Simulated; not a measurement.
# CaMoO₄: thermopower against doping

Powellite (CaMoO₄), tetragonal, space group I4₁/a (No. 88), a = 5.224 Å and c = 11.428 Å. Bands from the unnamed code (PBEsol and spin–orbit coupling, 8 × 8 × 8 k-points) were interpolated to a fine mesh. Transport follows from them with one relaxation time τ for all states and with bands that stay as they are when carriers are added. The run uses the measured cell.

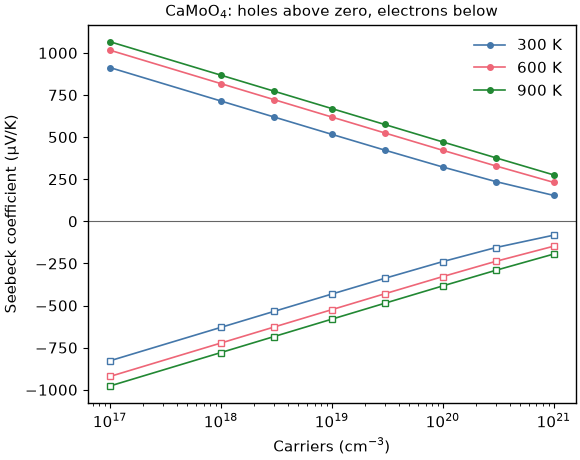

## Read from the plot

1. Which carriers give the larger |S| at 300 K and 10²⁰ cm⁻³?
2. What is S of electrons at 10¹⁹ cm⁻³ and 300 K?
3. What does heating to 900 K do to it?
4. Why does |S| fall with doping?

## Answers

1. Holes: 322 µV/K against 239 µV/K.
2. About −432 µV/K.
3. |S| rises to 581 µV/K.
4. More carriers bring the Fermi level closer to the band of the electrons or into it, so that each carries less energy relative to the Fermi level.

Unless a measurement is named, the values are calculated.

Wall times in the study that this comes from, which may hold more runs than are used here (unnamed code, CaMoO4, 12 atoms, k-mesh 6×6×6, cutoff 420 eV), all on 4 threads of Intel Xeon at 2.50GHz (Skylake/Cascade Lake), shared host:

| run | level | dense mesh | wall time |
| --- | --- | --- | --- |
| SCF | PBEsol | – | 13 s |
| relaxation of atoms | PBEsol | – | 46 s |
| SCF | PBEsol, spin-orbit | – | 92 s |
| SCF, dense-mesh levels and bands, from a saved state | PBEsol, spin-orbit | 8×8×8 | 6.8 min |
| SCF and states at listed k-points, from a saved state | PBEsol, spin-orbit | – | 6 min |

Each time is that of one step. Some steps read the files of earlier runs, which need not all be listed here.
